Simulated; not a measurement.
# ZrP2O7: band-structure calculation (part 1 of 2)

The run: band-structure calculation of ZrP2O7 (40 atoms in the cell). Method and program: DFT PBEsol, scalar-relativistic, plane waves, PAW, no spin polarisation.

The structure derives from a Materials Project entry. Figures and captions count atoms from 1; the log counts them from 0 in places.

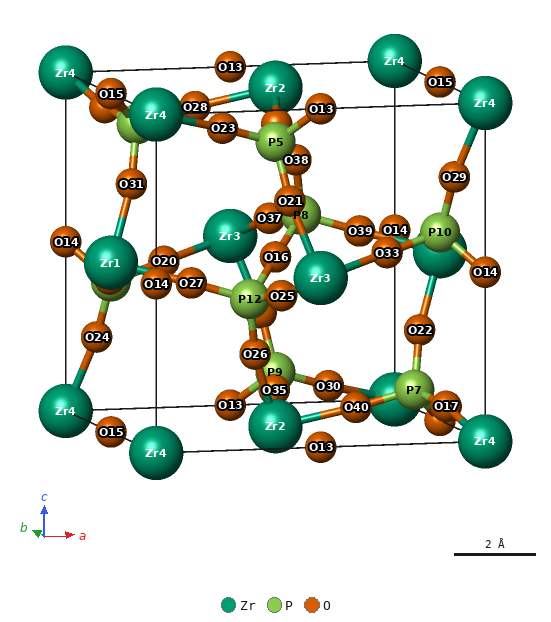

*The input geometry (ball-and-stick view of the cell of the calculation, seen slightly off an axis; atoms are numbered from 1 in the order of the input). An atom can appear more than once, as a periodic image.*

## Input
```yaml
crystal:
  lattice:
    - [8.4753777348, 0.0, 0.0]
    - [0.0, 8.4753777348, 0.0]
    - [0.0, 0.0, 8.4753777348]
  atoms:
    - { symbol: Zr, position: [0.0, 0.5, 0.5] }
    - { symbol: Zr, position: [0.5, 0.5, 0.0] }
    - { symbol: Zr, position: [0.5, 0.0, 0.5] }
    - { symbol: Zr, position: [0.0, 0.0, 0.0] }
    - { symbol: P, position: [0.3923792692, 0.1076207308, 0.8923792692] }
    - { symbol: P, position: [0.1076207308, 0.8923792692, 0.3923792692] }
    - { symbol: P, position: [0.8923792692, 0.3923792692, 0.1076207308] }
    - { symbol: P, position: [0.6076207308, 0.6076207308, 0.6076207308] }
    - { symbol: P, position: [0.6076207308, 0.8923792692, 0.1076207308] }
    - { symbol: P, position: [0.8923792692, 0.1076207308, 0.6076207308] }
    - { symbol: P, position: [0.1076207308, 0.6076207308, 0.8923792692] }
    - { symbol: P, position: [0.3923792692, 0.3923792692, 0.3923792692] }
    - { symbol: O, position: [0.5, 0.0, 0.0] }
    - { symbol: O, position: [0.0, 0.0, 0.5] }
    - { symbol: O, position: [0.0, 0.5, 0.0] }
    - { symbol: O, position: [0.5, 0.5, 0.5] }
    - { symbol: O, position: [0.9423922664, 0.2229460155, 0.0779451316] }
    - { symbol: O, position: [0.4423922664, 0.2770539845, 0.9220548684] }
    - { symbol: O, position: [0.0576077336, 0.7229460155, 0.4220548684] }
    - { symbol: O, position: [0.2770539845, 0.9220548684, 0.4423922664] }
    - { symbol: O, position: [0.4220548684, 0.0576077336, 0.7229460155] }
    - { symbol: O, position: [0.9220548684, 0.4423922664, 0.2770539845] }
    - { symbol: O, position: [0.2229460155, 0.0779451316, 0.9423922664] }
    - { symbol: O, position: [0.0779451316, 0.9423922664, 0.2229460155] }
    - { symbol: O, position: [0.4423922664, 0.2229460155, 0.4220548684] }
    - { symbol: O, position: [0.4220548684, 0.4423922664, 0.2229460155] }
    - { symbol: O, position: [0.2229460155, 0.4220548684, 0.4423922664] }
    - { symbol: O, position: [0.2770539845, 0.5779451316, 0.9423922664] }
    - { symbol: O, position: [0.9220548684, 0.0576077336, 0.7770539845] }
    - { symbol: O, position: [0.7770539845, 0.9220548684, 0.0576077336] }
    - { symbol: O, position: [0.0779451316, 0.5576077336, 0.7229460155] }
    - { symbol: O, position: [0.5779451316, 0.9423922664, 0.2770539845] }
    - { symbol: O, position: [0.7229460155, 0.0779451316, 0.5576077336] }
    - { symbol: O, position: [0.9423922664, 0.2770539845, 0.5779451316] }
    - { symbol: O, position: [0.5576077336, 0.7229460155, 0.0779451316] }
    - { symbol: O, position: [0.0576077336, 0.7770539845, 0.9220548684] }
    - { symbol: O, position: [0.5576077336, 0.7770539845, 0.5779451316] }
    - { symbol: O, position: [0.5779451316, 0.5576077336, 0.7770539845] }
    - { symbol: O, position: [0.7770539845, 0.5779451316, 0.5576077336] }
    - { symbol: O, position: [0.7229460155, 0.4220548684, 0.0576077336] }
basis:
  ecutwfc: 420
kpoints:
  mp_grid: { grid: [4, 4, 4] }
  band_path:
    path:
      - [[0.0, 0.0, 0.0], [0.0, 0.5, 0.0], [0.5, 0.5, 0.0], [0.0, 0.0, 0.0], [0.5, 0.5, 0.5], [0.0, 0.5, 0.0]]
      - [[0.5, 0.5, 0.5], [0.5, 0.5, 0.0], [0.5, 0.0, 0.0]]
    npoints: 10
hamiltonian:
  xc: pbesol
scf:
  occupations: { method: gaussian, width: 0.02 }
  n_extra_bands: 100
output:
  forces: true
  stress: true
  eigenvalues: true
  populations: true
  dos: { projected: true, de: 0.02, nscf_kmesh: { grid: [6, 6, 6] } }
  bader: false
  write_density: true
  write_potential: true
  elf: true
  volumetric_format: npy
```

Launch command:
```bash
dft run input.yaml --threads 8 --pin off --max-ram 22528MiB --backend cpu --events-out ev --progress --plain --runs-dir out
```

## What the program printed
```
scf.n_extra_bands = 100 over 128 filled bands (N_el = 256.0): the run solves 228 bands
Engine: dft, x86_64-unknown-linux-gnu
Pseudopotentials: kind: paw
Pseudopotential: Zr, paw, valence charge 12, recommended cutoff 420 eV (normal), Zr.paw
Pseudopotential: P, paw, valence charge 5, recommended cutoff 420 eV (normal), P.paw
Pseudopotential: O, paw, valence charge 6, recommended cutoff 420 eV (normal), O.paw
Functional definition: PBEsol
  exchange = pbesol_x
  correlation = pbesol_c
Crystal: 40 atoms, lattice volume = 608.804 Å³
Basis set: ecut = 420 eV, 11837 PW (Γ), exchange–correlation on 120×120×120 points (8 copies of the dense FFT grid, shifted against one another)
Bands: 228, of which v1, the nominal top of the filled ones, is band 128 counted from 1 (127 counted from 0)
Symmetry: 24 space group operations
Space group: Pa-3 (ITA 205), of the structure as read, at distance tolerance 8.5e-5 Å
k-points: 11 of 64
Non-local potential: Zr, projectors of the file, l = 0: 3, l = 1: 2, l = 2: 2, l = 3: 2
Non-local potential: P, projectors of the file, l = 0: 2, l = 1: 2, l = 2: 2
Non-local potential: O, projectors of the file, l = 0: 2, l = 1: 2, l = 2: 1
PAW form: soft (Blöchl's): semilocal exchange-correlation on the pseudo side does not see the compensation charge
PAW frozen core: Zr, regenerated for the run's functional, and the local potential with it (the file was generated under x = pbe(κ = 0.804, μ = 0.2195149727645171), c = pbe(β = 0.06672455060314922))
PAW frozen core: P, regenerated for the run's functional, and the local potential with it (the file was generated under x = pbe(κ = 0.804, μ = 0.2195149727645171), c = pbe(β = 0.06672455060314922))
PAW frozen core: O, regenerated for the run's functional, and the local potential with it (the file was generated under x = pbe(κ = 0.804, μ = 0.2195149727645171), c = pbe(β = 0.06672455060314922))
PAW one-centre angular grid: Zr, 590 points (default); XC on 64 Gauss nodes
PAW one-centre angular grid: P, 110 points (default); XC on 64 Gauss nodes
PAW one-centre angular grid: O, 110 points (default); XC on 64 Gauss nodes
Initial density: superposition of atomic densities (neutral atoms: chi_scale 0, normalization atom), corrected by the library's trained network
Initial wavefunctions: pseudopotential atomic-orbital guess
Functional: x = pbesol(κ = 0.804, μ = 0.12345679012345678), c = pbesol(β = 0.046)
SCF iter   1: F=—  HF=-38175.012530 eV  |F-HF|=—  |Δ(HF+E_count)|=         —  Δρ=1.18e-2  dr2=6.72e-1  ethr=1.77e-3  ⟨swp⟩=8.0  Hψ=15359  notcnv=0  defer=163
preconditioner: auto → Resta (q_TF=auto, 2.361 Å⁻¹)  ε∞=2.4  [insulator: Δε(μ)=4.507 eV  Ē_g=19.928 eV  σ=0.020 eV  W_gap=1.00  n_scr=146 (ndim 8)  ℏωp=23.7 eV  f_vac=0.254  D(μ)=0.00/eV (n_scr^D=0)  ε∞_Penn≈2.4]
SCF iter   2: F=—  HF=-38174.847356 eV  |F-HF|=—  |Δ(HF+E_count)|=   1.65e-1  Δρ=2.68e-3  dr2=2.82e-2  ethr=2.63e-4  ⟨swp⟩=2.7  Hψ=3795  notcnv=0  defer=1006
SCF iter   3: F=—  HF=-38174.842483 eV  |F-HF|=—  |Δ(HF+E_count)|=   4.87e-3  Δρ=8.03e-4  dr2=2.67e-3  ethr=1.10e-5  ⟨swp⟩=2.6  Hψ=3043  notcnv=0  defer=1006
SCF iter   4: F=—  HF=-38174.843828 eV  |F-HF|=—  |Δ(HF+E_count)|=   1.34e-3  Δρ=3.21e-4  dr2=4.75e-4  ethr=1.04e-6  ⟨swp⟩=2.0  Hψ=2929  notcnv=0  defer=1006
SCF iter   5: F=—  HF=-38174.843852 eV  |F-HF|=—  |Δ(HF+E_count)|=   2.40e-5  Δρ=8.05e-5  dr2=2.68e-5  ethr=1.85e-7  ⟨swp⟩=2.0  Hψ=2731  notcnv=0  defer=1006
SCF iter   6: F=—  HF=-38174.843769 eV  |F-HF|=—  |Δ(HF+E_count)|=   8.34e-5  Δρ=2.77e-5  dr2=5.31e-6  ethr=1.05e-8  ⟨swp⟩=2.6  Hψ=2809  notcnv=0  defer=1006
SCF iter   7: F=—  HF=-38174.843768 eV  |F-HF|=—  |Δ(HF+E_count)|=   2.84e-7  Δρ=8.59e-6  dr2=3.69e-7  ethr=2.07e-9  ⟨swp⟩=2.0  Hψ=2722  notcnv=0  defer=1006
SCF iter   8: F=-38174.843770 eV  HF=-38174.843770 eV  |F-HF|=3.69e-8  |Δ(HF+E_count)|=   1.05e-6  Δρ=1.70e-6  dr2=2.36e-8  ethr=3.91e-11  ⟨swp⟩=21.8  Hψ=23816  notcnv=0
SCF 1 converged in 8 iterations: F = -38174.843770 eV  dr2 = 2.36e-8
  greatest PAW one-centre occupation: 0.996 electrons in one spin orbital (limit 2), on the Zr atom at site 3 (counted from 0), in its partial waves of l = 0
NSCF: frozen V_eff on 72 k-points
NSCF: frozen V_eff on 24 k-points
SCF converged after 8 iterations
Free energy (F): -38174.843770 eV
Harris-Foulkes:  -38174.843770 eV  (|F-HF|=3.69e-8)
Internal energy: -38174.843770 eV  (E = F + TS)
E sigma→0 (E₀):  -38174.843770 eV
Fermi energy:    4.630653 eV
--- Per-component energies (eV) ---
  E_band       = -1981.658546
  E_kinetic    = 6919.514079
  E_local      = -20295.515976  (includes V_loc(G=0)·N_el)
  E_nonlocal   = 1906.858901
  E_hartree    = 7386.054738
  E_xc         = -3184.692605
  E_vxc        = -3882.535497  (∫ρ·V_xc dr)
  E_paw        = -20312.122198  (= ΣΔE_a)
  E_vpaw       = -1402.160861  (= ΣTr[D̂ρ^β])
  E_aug_tail   = 0.070581  (compensation charges beyond the density's cutoff)
  E_ewald      = -10597.031002
  E_core_change = 2.019712  (= ΣΔE_core)
  E_smearing   = -0.000000  (= −TS)
  E_closure    = -0.000000  (closes the sum)
  Σ components = -38174.843770   (vs F -38174.843770, Δ=0.00e0)
--- Forces (eV/Å), atoms counted from 1 ---
  atom   1  Zr     0.00000000     0.00000000     0.00000000
  atom   2  Zr     0.00000000     0.00000000    -0.00000000
  atom   3  Zr     0.00000000    -0.00000000    -0.00000000
  atom   4  Zr     0.00000000    -0.00000000    -0.00000000
  atom   5  P      0.00205310    -0.00205310     0.00205310
  atom   6  P     -0.00205310     0.00205310     0.00205310
  atom   7  P      0.00205310     0.00205310    -0.00205310
  atom   8  P     -0.00205310    -0.00205310    -0.00205310
  atom   9  P     -0.00205310     0.00205310    -0.00205310
  atom  10  P      0.00205310    -0.00205310    -0.00205310
  atom  11  P     -0.00205310    -0.00205310     0.00205310
  atom  12  P      0.00205310     0.00205310     0.00205310
  atom  13  O      0.00000000    -0.00000000     0.00000000
  atom  14  O      0.00000000    -0.00000000    -0.00000000
  atom  15  O      0.00000000    -0.00000000     0.00000000
  atom  16  O      0.00000000    -0.00000000     0.00000000
  atom  17  O     -0.00091683     0.00122644     0.00189687
  atom  18  O     -0.00091683    -0.00122644    -0.00189687
  atom  19  O      0.00091683     0.00122644    -0.00189687
  atom  20  O     -0.00122644    -0.00189687    -0.00091683
  atom  21  O     -0.00189687     0.00091683     0.00122644
  atom  22  O     -0.00189687    -0.00091683    -0.00122644
  atom  23  O      0.00122644     0.00189687    -0.00091683
  atom  24  O      0.00189687    -0.00091683     0.00122644
  atom  25  O     -0.00091683     0.00122644    -0.00189687
  atom  26  O     -0.00189687    -0.00091683     0.00122644
  atom  27  O      0.00122644    -0.00189687    -0.00091683
  atom  28  O     -0.00122644     0.00189687    -0.00091683
  atom  29  O     -0.00189687     0.00091683    -0.00122644
  atom  30  O     -0.00122644    -0.00189687     0.00091683
  atom  31  O      0.00189687     0.00091683     0.00122644
  atom  32  O      0.00189687    -0.00091683    -0.00122644
  atom  33  O      0.00122644     0.00189687     0.00091683
  atom  34  O     -0.00091683    -0.00122644     0.00189687
  atom  35  O      0.00091683     0.00122644     0.00189687
  atom  36  O      0.00091683    -0.00122644    -0.00189687
  atom  37  O      0.00091683    -0.00122644     0.00189687
  atom  38  O      0.00189687     0.00091683    -0.00122644
  atom  39  O     -0.00122644     0.00189687     0.00091683
  atom  40  O      0.00122644    -0.00189687     0.00091683
  max |Σ_I F_I| component: 2.02e-17 eV/Å
--- Stress (GPa, compression-positive) ---
       -0.000491      -0.000000       0.000000
       -0.000000      -0.000491       0.000000
        0.000000       0.000000      -0.000491
  P = ⅓ Tr σ = -0.0005 GPa (-0.005 kbar)
--- Band table (eV; the first three rows and the last of 11) ---
  k-point 0: bands = ["-45.0330", "-45.0330", "-45.0330", "-45.0330", "-23.3240", "-23.3176", "-23.3176", "-23.3176", "-23.3097", "-23.3097", "-23.3097", "-23.3021", "-23.3021", "-23.3017", "-23.3017", "-23.3017", "-18.5603", "-18.5263", "-18.5263", "-18.5263", "-17.1085", "-17.1085", "-17.1085", "-17.1007", "-16.0028", "-15.9619", "-15.9619", "-15.9619", "-15.3082", "-15.3082", "-15.3082", "-15.2187", "-15.2187", "-15.2187", "-15.2187", "-15.2187", "-14.8912", "-14.8912", "-14.8912", "-14.8877",
      "-14.8877", "-14.8788", "-14.8788", "-14.8788", "-7.7996", "-7.7996", "-7.7996", "-7.7966", "-5.3409", "-5.3409", "-5.3409", "-5.2841", "-3.4683", "-3.4683", "-3.4683", "-3.4666", "-3.4666", "-3.4553", "-3.3718", "-3.3718", "-3.3718", "-3.2556", "-3.2556", "-3.2556", "-2.7106", "-2.7106", "-2.7106", "-2.6136", "-2.6136", "-2.6002", "-2.6002", "-2.6002", "-1.1580", "-1.1580", "-1.1580", "-0.7795", "-0.7795", "-0.7795", "-0.6909", "-0.6909",
      "-0.6909", "-0.6196", "-0.6196", "-0.5329", "-0.5329", "-0.5329", "-0.2015", "-0.1398", "-0.1398", "0.0681", "0.0681", "0.0681", "0.1172", "0.1172", "0.1172", "0.2618", "0.2618", "0.4401", "0.4785", "0.4785", "0.4785", "0.4809", "0.4809", "0.4809", "0.5766", "0.5766", "0.5766", "0.7924", "0.7924", "0.9332", "1.4596", "1.4596", "1.4596", "1.7957", "1.7957", "1.7957", "1.9099", "1.9099", "1.9099", "1.9146",
      "1.9496", "1.9496", "2.0439", "2.0439", "2.0439", "2.2010", "2.2010", "2.2010", "6.9885", "6.9885", "6.9885", "7.3533", "7.3533", "7.3533", "7.4162", "7.4162", "7.7924", "7.7924", "7.7924", "8.0386", "8.4050", "9.0580", "9.0580", "9.0580", "10.9233", "10.9233", "10.9233", "11.0361", "11.0361", "11.0361", "11.1716", "11.1716", "11.3222", "11.5349", "11.5349", "11.5349", "11.7881", "11.9540", "11.9540", "11.9540",
      "12.1508", "12.1508", "12.1508", "12.5685", "12.5685", "12.5685", "12.6177", "12.7227", "12.7227", "12.7227", "12.7488", "12.7488", "12.7488", "12.8310", "12.8310", "12.8958", "13.0433", "13.0433", "13.5839", "13.5839", "13.5839", "13.7502", "13.7502", "13.7502", "14.4645", "14.4645", "14.4645", "14.7197", "14.7197", "14.7197", "14.8019", "14.8019", "14.8019", "14.8934", "14.8934", "15.2311", "15.2311", "15.2311", "15.2365", "15.7011",
      "15.7011", "16.1322", "16.1322", "16.1322", "16.8031", "16.8031", "16.8031", "16.8186", "16.8186", "16.8186", "16.9875", "17.4955", "17.4955", "17.4955", "17.7707", "18.1079", "18.1079", "18.1637", "18.1637", "18.1637", "18.2075", "18.2075", "18.3605", "18.6047", "18.8958", "18.8958", "18.8958", "19.2949"]
```

Run time: the PBEsol single point behind this (40 atoms in its input) took 1.9 min of wall time on 8 threads of Intel Xeon at 2.7 GHz, with a peak memory of 8.3 GiB. The host was shared, and the program was a development build.
